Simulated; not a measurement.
Run report: Si$_{11}$AsH$_{22}$, molecular dynamics (part 1 of 3)

Si$_{11}$AsH$_{22}$ (Si12H22 bond rod), multiplicity 2, computed with ROKS BLYP-d3bj/6-31G*.

The geometry comes from this level: r2SCAN-D4/def2-SVP. Figures and captions count atoms from 1; the log counts them from 0 in places.

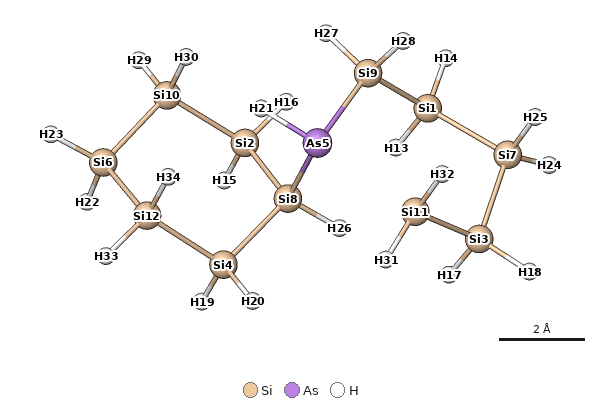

**Figure 1.** The structure as given in the input (ball-and-stick view, seen at a tilt; atoms are numbered from 1 in the order of the input).

Input file:
```yaml
crystal:
  periodic: [false, false, false]
  atoms:
    - {symbol: Si, position_ang: [-1.884781, 0.705138, -2.818685]}
    - {symbol: Si, position_ang: [-1.902432, 0.495937, 1.623335]}
    - {symbol: Si, position_ang: [0.332784, -2.245917, -3.819516]}
    - {symbol: Si, position_ang: [1.080315, -1.889633, 2.208782]}
    - {symbol: As, position_ang: [1.378940, 0.716706, -0.501254]}
    - {symbol: Si, position_ang: [0.262879, 0.814781, 4.759877]}
    - {symbol: Si, position_ang: [-1.064787, -0.545126, -4.632596]}
    - {symbol: Si, position_ang: [-0.170328, -0.720308, 0.599383]}
    - {symbol: Si, position_ang: [-0.211319, 1.974971, -1.755527]}
    - {symbol: Si, position_ang: [-0.980885, 2.013495, 3.165282]}
    - {symbol: Si, position_ang: [2.015462, -1.147959, -2.626903]}
    - {symbol: Si, position_ang: [2.018961, -0.338614, 3.705748]}
    - {symbol: H, position_ang: [-2.546679, -0.210743, -1.836282]}
    - {symbol: H, position_ang: [-2.917781, 1.683984, -3.296171]}
    - {symbol: H, position_ang: [-2.798978, -0.451840, 2.361527]}
    - {symbol: H, position_ang: [-2.723206, 1.215774, 0.598046]}
    - {symbol: H, position_ang: [-0.456504, -3.100991, -2.876136]}
    - {symbol: H, position_ang: [0.813847, -3.117657, -4.943513]}
    - {symbol: H, position_ang: [0.186012, -2.819159, 2.973336]}
    - {symbol: H, position_ang: [2.140262, -2.698564, 1.525054]}
    - {symbol: H, position_ang: [1.426040, 1.730036, 0.689177]}
    - {symbol: H, position_ang: [-0.641237, -0.190865, 5.405032]}
    - {symbol: H, position_ang: [0.782910, 1.730828, 5.824408]}
    - {symbol: H, position_ang: [-2.214793, -1.091679, -5.423925]}
    - {symbol: H, position_ang: [-0.274116, 0.367115, -5.522019]}
    - {symbol: H, position_ang: [-0.694724, -1.666591, -0.437705]}
    - {symbol: H, position_ang: [-0.842813, 2.972897, -0.835073]}
    - {symbol: H, position_ang: [0.555404, 2.728991, -2.797948]}
    - {symbol: H, position_ang: [-2.078201, 2.782976, 3.834674]}
    - {symbol: H, position_ang: [-0.091133, 2.985752, 2.456900]}
    - {symbol: H, position_ang: [2.940891, -2.050037, -1.872096]}
    - {symbol: H, position_ang: [2.811134, -0.233810, -3.505948]}
    - {symbol: H, position_ang: [2.871271, -1.039685, 4.719178]}
    - {symbol: H, position_ang: [2.880186, 0.628195, 2.953057]}
basis:
  gaussian: {orbitals: "6-31G*"}
magnetization: {spin_polarized: false, initial_magnetization: 1}
hamiltonian: {xc: {name: BLYP}, dispersion: d3bj}
md: {timestep: 1 fs, n_steps: 15, ensemble: nvt_langevin, temperature: 1500, initial_velocities: maxwell_boltzmann, friction: 0.01, seed: 57}
scf: {omitted_lower_state_checks: [starts]}
```

Hardware: 2 CPU threads, shared host.

Launched with:
```bash
dft run in.yaml --threads 2 --pin off --events-out ev --progress --plain --max-ram 22528MiB --backend cuda --devices 0, --max-vram 18GiB
```

What the program printed:
```
Functional definition: BLYP
  name "BLYP"
  cite "Becke, Phys. Rev. A 38, 3098 (1988) doi:10.1103/PhysRevA.38.3098"
  cite "Lee, Yang & Parr, Phys. Rev. B 37, 785 (1988) doi:10.1103/PhysRevB.37.785"
  parameter beta = 0.0042
  parameter a = 0.04918
  parameter b = 0.132
  parameter c = 0.2533
  parameter d = 0.349
  exchange = b88_x(beta = beta)
  correlation = lyp_c(a = a, b = b, c = c, d = d)
these checks for a lower state are left out or cut short: starts
3601 factors; their error is unknown
mean field evaluation 1: about -147834.6186 eV, gradient 3.1e1 eV
mean field evaluation 2: about -147837.1623 eV, gradient 2.1e1 eV
mean field evaluation 4: about -147838.6371 eV, gradient 2.7e0 eV
mean field evaluation 8: about -147838.6516 eV, gradient 9.2e-2 eV
mean field evaluation 16: about -147838.2423 eV, gradient 2.4e-4 eV
mean field -147838.24227348 eV, -5432.9551951905 hartree, gradient 4.0e-5 eV, S^2 0.750000; 0 other end points of the search recorded, 0 dependent functions left out
the calculation of the forces begins
reference -147838.24298376 eV, -5432.9552212928 hartree; 105, 104 occupied and 183, 184 virtual orbitals, 3601 factors
md step     0: t =     0.00 fs  T =  1455.9 K  F+E_penalty+E_count = -147841.93816563 eV  E_kin = 6.398370 eV  (32 SCF iters)
these checks for a lower state are left out or cut short: starts, cluster_reference, orbital_swaps, neighbouring_geometries, increment
3601 factors; their error is unknown
mean field -147837.92892336 eV, -5432.9436797861 hartree, gradient 2.4e-5 eV, S^2 0.750000; 0 other end points of the search recorded, 0 dependent functions left out
[... from here on the field's lines of each further geometry are left out, up to the last ...]
md step     1: t =     1.00 fs  T =  1372.9 K  F+E_penalty+E_count = -147841.62875767 eV  E_kin = 6.033566 eV  (32 SCF iters, 3 dispersion substeps)
md step     2: t =     2.00 fs  T =  1291.7 K  F+E_penalty+E_count = -147840.89228782 eV  E_kin = 5.676766 eV  (33 SCF iters, 3 dispersion substeps)
md step     3: t =     3.00 fs  T =  1190.3 K  F+E_penalty+E_count = -147840.20417559 eV  E_kin = 5.231069 eV  (32 SCF iters, 3 dispersion substeps)
md step     4: t =     4.00 fs  T =  1050.1 K  F+E_penalty+E_count = -147839.93542794 eV  E_kin = 4.615070 eV  (34 SCF iters, 3 dispersion substeps)
md step     5: t =     5.00 fs  T =  1067.7 K  F+E_penalty+E_count = -147839.98078305 eV  E_kin = 4.692248 eV  (34 SCF iters, 3 dispersion substeps)
md step     6: t =     6.00 fs  T =  1108.4 K  F+E_penalty+E_count = -147839.99618854 eV  E_kin = 4.871362 eV  (34 SCF iters, 3 dispersion substeps)
md step     7: t =     7.00 fs  T =  1077.5 K  F+E_penalty+E_count = -147839.78293689 eV  E_kin = 4.735554 eV  (34 SCF iters, 3 dispersion substeps)
md step     8: t =     8.00 fs  T =   955.5 K  F+E_penalty+E_count = -147839.38420657 eV  E_kin = 4.199266 eV  (35 SCF iters, 3 dispersion substeps)
md step     9: t =     9.00 fs  T =   805.9 K  F+E_penalty+E_count = -147838.92324070 eV  E_kin = 3.541681 eV  (35 SCF iters, 3 dispersion substeps)
md step    10: t =    10.00 fs  T =   735.2 K  F+E_penalty+E_count = -147838.44931401 eV  E_kin = 3.231006 eV  (33 SCF iters, 3 dispersion substeps)
md step    11: t =    11.00 fs  T =   656.6 K  F+E_penalty+E_count = -147838.02650585 eV  E_kin = 2.885680 eV  (35 SCF iters, 3 dispersion substeps)
md step    12: t =    12.00 fs  T =   633.9 K  F+E_penalty+E_count = -147837.74037308 eV  E_kin = 2.785853 eV  (35 SCF iters, 3 dispersion substeps)
md step    13: t =    13.00 fs  T =   638.7 K  F+E_penalty+E_count = -147837.72535967 eV  E_kin = 2.806793 eV  (36 SCF iters, 3 dispersion substeps)
md step    14: t =    14.00 fs  T =   759.2 K  F+E_penalty+E_count = -147838.00782999 eV  E_kin = 3.336438 eV  (36 SCF iters, 3 dispersion substeps)
the calculation of the forces begins
reference -147834.60636452 eV, -5432.8215780009 hartree; 105, 104 occupied and 183, 184 virtual orbitals, 3601 factors
these checks for a lower state are left out or cut short: starts
3601 factors; their error is unknown
mean field evaluation 128: about -147834.6057 eV, gradient 2.1e-5 eV
mean field -147834.60565608 eV, -5432.8215519662 hartree, gradient 2.1e-5 eV, S^2 0.750000; 0 other end points of the search recorded, 0 dependent functions left out
the calculation of the forces begins
reference -147834.60636452 eV, -5432.8215780009 hartree; 105, 104 occupied and 183, 184 virtual orbitals, 3601 factors
md step    15: t =    15.00 fs  T =   820.3 K  F+E_penalty+E_count = -147838.33304685 eV  E_kin = 3.604889 eV  (16 SCF iters, 3 dispersion substeps)
```

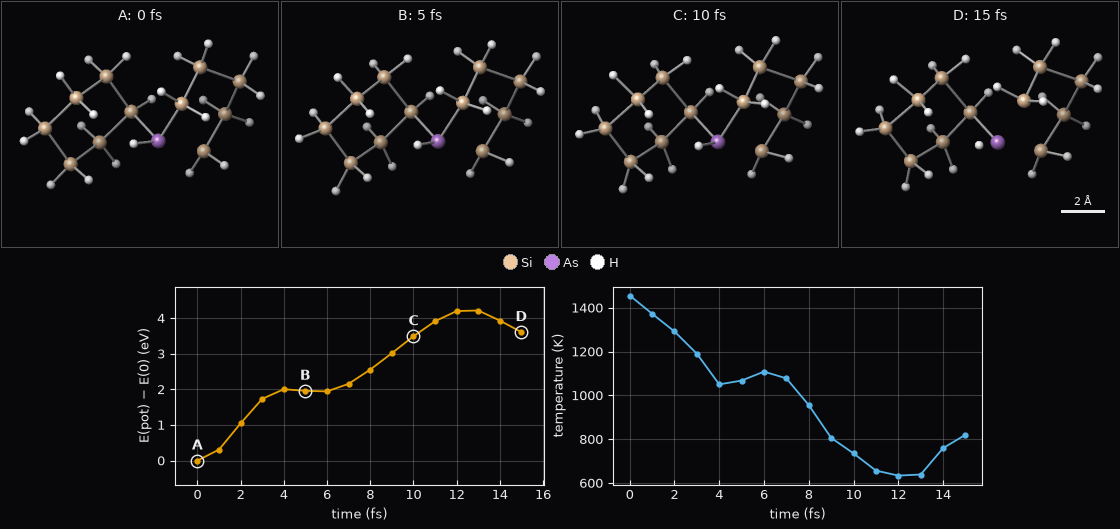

**Figure 2.** Frames of the molecular dynamics (ball-and-stick, seen at a tilt) above the curves, on which the letters mark them. The trajectory kept here has 16 frames over 15 fs. The temperature starts at 1456 K, ranges from 634 to 1456 K and averages 751 K over the second half. The potential energy ends 3.605 eV above its first value. After an unweighted best fit of the last frame on the first, the root-mean-square displacement is 0.36 Å, and H28 has moved furthest (0.70 Å).

```
Total energy: -147838.33375529 eV, -5432.9585570852 hartree
Atom 0 at    -1.857669     0.638720    -2.836205 Å, force    -1.471652     0.735416    -1.148039 eV/Å
Atom 1 at    -1.861321     0.524366     1.833459 Å, force     0.314105    -1.077886    -3.035254 eV/Å
Atom 2 at     0.351601    -2.269155    -3.752309 Å, force    -0.708215    -0.079243    -0.377512 eV/Å
Atom 3 at     1.017818    -1.822229     2.075528 Å, force     1.009830    -2.303161     1.306949 eV/Å
Atom 4 at     1.460978     0.625046    -0.451884 Å, force    -0.052470     1.940724    -1.240307 eV/Å
Atom 5 at     0.210674     0.796510     4.740876 Å, force    -1.250499    -1.970904    -0.670671 eV/Å
Atom 6 at    -1.026392    -0.444883    -4.727171 Å, force     0.054841    -1.392386     0.387037 eV/Å
Atom 7 at    -0.161143    -0.720690     0.643681 Å, force    -1.729676     1.874322    -1.070015 eV/Å
Atom 8 at    -0.278974     2.055408    -1.881583 Å, force    -0.330363    -0.382713     1.617072 eV/Å
Atom 9 at    -0.874314     2.054562     3.070289 Å, force    -0.284733     1.015941     2.870675 eV/Å
Atom 10 at     1.981938    -1.172470    -2.473435 Å, force    -0.872230    -0.694960     0.903078 eV/Å
Atom 11 at     1.821995    -0.425727     3.701835 Å, force     0.967344     1.124716    -0.684018 eV/Å
Atom 12 at    -2.809157     0.065059    -1.839135 Å, force     0.281265    -0.374103     0.144772 eV/Å
Atom 13 at    -2.885924     1.492246    -3.684439 Å, force     0.656879    -0.088715     0.681165 eV/Å
Atom 14 at    -2.568674    -0.704552     2.179902 Å, force    -0.505727    -0.233100     1.060480 eV/Å
Atom 15 at    -2.603735     0.981029     0.612749 Å, force    -0.116866     0.300596     0.198732 eV/Å
Atom 16 at    -0.647567    -2.988309    -2.854209 Å, force     0.088733     0.053903    -0.358951 eV/Å
Atom 17 at     0.934885    -3.305777    -4.762893 Å, force    -0.244695     0.533918     0.511977 eV/Å
Atom 18 at     0.250516    -3.042645     2.542340 Å, force    -0.102004     0.312654     0.205346 eV/Å
Atom 19 at     2.323623    -2.470188     1.722882 Å, force     0.043646     0.109213    -0.484141 eV/Å
Atom 20 at     1.577268     2.191510     0.467758 Å, force    -0.102131    -1.073188    -0.241668 eV/Å
Atom 21 at    -0.751527    -0.472938     4.896852 Å, force     0.304588     1.217688     0.154489 eV/Å
Atom 22 at     0.274055     1.507692     5.987788 Å, force     0.287980     0.499343     1.006751 eV/Å
Atom 23 at    -2.091957    -1.050853    -5.633910 Å, force     0.172354     0.207408     0.284634 eV/Å
Atom 24 at    -0.524846     0.778696    -5.421889 Å, force     0.445249    -0.112138    -0.159149 eV/Å
Atom 25 at    -1.037474    -1.421566    -0.314879 Å, force     0.059507    -0.389558    -0.413279 eV/Å
Atom 26 at    -1.041636     2.637083    -0.684238 Å, force     0.268551    -0.079645    -0.328303 eV/Å
Atom 27 at    -0.082212     3.264408    -2.751655 Å, force     0.608863    -0.192444    -0.064605 eV/Å
Atom 28 at    -1.938339     2.452192     4.128164 Å, force     0.236211     0.221855    -0.597318 eV/Å
Atom 29 at    -0.177103     3.316783     2.698450 Å, force    -0.025192    -0.158150    -0.489740 eV/Å
Atom 30 at     2.980023    -2.140336    -1.945288 Å, force     0.341703    -0.038788     0.096841 eV/Å
Atom 31 at     2.427658    -0.534764    -3.665748 Å, force     1.162446     1.158568    -0.953426 eV/Å
Atom 32 at     2.962957    -1.231220     4.068979 Å, force     0.643143    -0.632599     1.143556 eV/Å
Atom 33 at     2.616793     0.628964     2.963580 Å, force    -0.150786    -0.032585    -0.257155 eV/Å
Dipole moment:     0.005170     0.205249     0.406076 e Å
Checks for a lower state left out: starts
```

Trajectory as extended XYZ (Å, eV, eV/Å), 16 frames, from step=0 to step=15:
```
34
Properties=species:S:1:pos:R:3:forces:R:3 step=0 time_fs=0.0 energy=-147841.93817 temperature=1455.9
Si   -1.8848    0.7051   -2.8187   -0.0378   0.0177   0.0064
Si   -1.9024    0.4959    1.6233   -0.0190   0.0129  -0.0480
Si    0.3328   -2.2459   -3.8195   -0.0591  -0.0618  -0.0467
Si    1.0803   -1.8896    2.2088    0.0136  -0.0267  -0.0257
As    1.3789    0.7167   -0.5013    0.1996  -0.0624  -0.0575
Si    0.2629    0.8148    4.7599    0.0311   0.0418  -0.0020
Si   -1.0648   -0.5451   -4.6326   -0.0268   0.0076  -0.0155
Si   -0.1703   -0.7203    0.5994   -0.1358  -0.1342   0.0551
Si   -0.2113    1.9750   -1.7555   -0.1145   0.1218  -0.0479
Si   -0.9809    2.0135    3.1653   -0.0296  -0.0051  -0.0087
Si    2.0155   -1.1480   -2.6269    0.0315  -0.0493   0.0069
Si    2.0190   -0.3386    3.7057    0.0186  -0.0301   0.0031
H    -2.5467   -0.2107   -1.8363   -0.0006   0.0171   0.0037
H    -2.9178    1.6840   -3.2962   -0.0572   0.0152   0.0054
H    -2.7990   -0.4518    2.3615   -0.0540  -0.0218   0.0152
H    -2.7232    1.2158    0.5980   -0.0266  -0.0112  -0.0129
H    -0.4565   -3.1010   -2.8761   -0.0013  -0.0336   0.0191
H     0.8138   -3.1177   -4.9435    0.0120  -0.0704  -0.0441
H     0.1860   -2.8192    2.9733   -0.0023  -0.0453   0.0148
H     2.1403   -2.6986    1.5251    0.0162  -0.0442  -0.0059
H     1.4260    1.7300    0.6892    0.0189   0.2053   0.2562
H    -0.6412   -0.1909    5.4050   -0.0252  -0.0228   0.0433
H     0.7829    1.7308    5.8244    0.0075   0.0234   0.0695
H    -2.2148   -1.0917   -5.4239   -0.0240  -0.0053  -0.0523
H    -0.2741    0.3671   -5.5220   -0.0024   0.0153  -0.0353
H    -0.6947   -1.6666   -0.4377   -0.0084  -0.0018  -0.0246
H    -0.8428    2.9729   -0.8351   -0.0142   0.0436   0.0036
H     0.5554    2.7290   -2.7979    0.0092   0.0452  -0.0287
H    -2.0782    2.7830    3.8347   -0.0394   0.0654   0.0224
H    -0.0911    2.9858    2.4569    0.0172   0.0367  -0.0255
H     2.9409   -2.0500   -1.8721    0.1127  -0.0821   0.0213
H     2.8111   -0.2338   -3.5059    0.1019   0.0330  -0.0868
H     2.8713   -1.0397    4.7192    0.0603  -0.0061   0.0295
H     2.8802    0.6282    2.9531    0.0281   0.0124  -0.0074
34
Properties=species:S:1:pos:R:3:forces:R:3 step=1 time_fs=1.0 energy=-147841.62876 temperature=1372.9
Si   -1.8830    0.7071   -2.8191    0.6052  -1.3384   0.7032
Si   -1.8980    0.5002    1.6448    0.1620   0.1176  -0.6956
Si    0.3295   -2.2477   -3.8159    0.2757   0.5554  -0.3398
Si    1.0766   -1.8848    2.1986    0.0944   0.4185  -0.0644
As    1.3835    0.7125   -0.4973    0.1215  -0.1502  -0.5099
Si    0.2589    0.8104    4.7568    0.9984   1.2340   0.1619
Si   -1.0623   -0.5421   -4.6378    0.0608   0.1910  -0.1663
Si   -0.1721   -0.7203    0.6014   -0.1676   0.0528   0.0891
Si   -0.2158    1.9777   -1.7673    0.0652   0.4029  -0.0336
Si   -0.9707    2.0166    3.1597    0.3909  -0.6961  -0.0236
Si    2.0129   -1.1507   -2.6151    0.3582   0.2039  -0.3922
Si    2.0065   -0.3423    3.7025    0.2882  -0.7683   0.8133
H    -2.5933   -0.2209   -1.8270    0.3042   0.3371  -0.3184
H    -2.8634    1.6137   -3.3148   -1.0821   1.0349  -0.4722
H    -2.7536   -0.5036    2.3155   -0.2976  -0.1275   0.2617
H    -2.7017    1.2013    0.5732    0.0443  -0.0993   0.2106
H    -0.4417   -3.0728   -2.8971   -0.4474  -0.4727   0.4963
H     0.8089   -3.1110   -4.9239    0.1173  -0.2457  -0.2596
H     0.2077   -2.8254    2.9110   -0.3981  -0.3860   0.3678
H     2.1446   -2.6780    1.5696    0.3690  -0.2545  -0.2825
H     1.4507    1.7577    0.6328    0.0056   0.3985   0.5583
H    -0.6107   -0.1626    5.3547   -0.7916  -0.8378   0.5499
H     0.7584    1.7507    5.8845   -0.2107  -0.4399  -0.5324
H    -2.2121   -1.0645   -5.4500   -0.0184  -0.0390   0.0168
H    -0.3056    0.4150   -5.5384   -0.0480  -0.1865   0.1555
H    -0.7246   -1.6576   -0.4237    0.0051  -0.0246  -0.0872
H    -0.8483    2.9732   -0.8309    0.0205  -0.0707  -0.0493
H     0.5107    2.7951   -2.8220   -0.0839  -0.2165   0.2018
H    -2.0326    2.7230    3.8383   -0.7929   0.5825   0.4855
H    -0.1082    3.0063    2.5007    0.2858   0.3038  -0.3160
H     2.9522   -2.0694   -1.8749    0.0453   0.0436  -0.0827
H     2.7947   -0.2205   -3.5642   -0.1549  -0.3462   0.3524
H     2.9520   -1.0784    4.6897   -0.5078   0.3575  -0.3979
H     2.8445    0.6054    2.9722    0.3833   0.4659  -0.4004
```

Cost: the run behind this (34 atoms in its input) needed 94 s (wall time) on one NVIDIA H100 GPU, with 2 threads of AMD EPYC 7R13. The machine and GPU were shared with other jobs. The program was a development build.
